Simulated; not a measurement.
# LuSe: crystal structure

LuSe, cubic, space group Fm3̄m (No. 225), with a = 5.606 Å. The picture shows the structure after relaxing cell and atoms with r²SCAN.

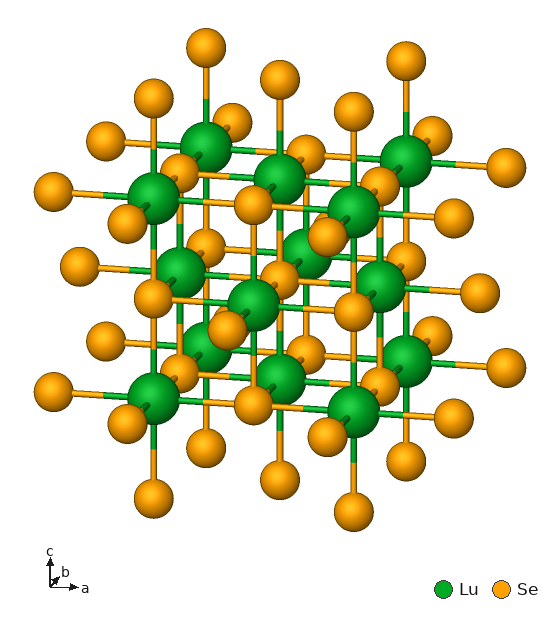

Atoms beyond the cell are drawn where they complete the neighbours of those inside.

## Read from the plot

1. How many Se atoms surround each Lu, and how are they arranged?
2. And seen from Se: to which atoms is it bound?
3. Which formula do these two numbers give?

## Answers

1. Six Se, at the corners of a regular octahedron, 2.80 Å away.
2. To six Lu.
3. Each Lu has 6 bonds to Se and each Se has 6 to Lu, so there is 6/6 = 1 Se for each Lu: LuSe.

Whether LuSe takes this structure at room conditions isn't tested here.

Measured cost: 22 s on 1 thread of Intel Xeon Platinum 8488C (Sapphire Rapids), shared host (cell relaxation, r2SCAN, LuSe, 2 atoms, k-mesh 12×12×12, cutoff 500 eV).
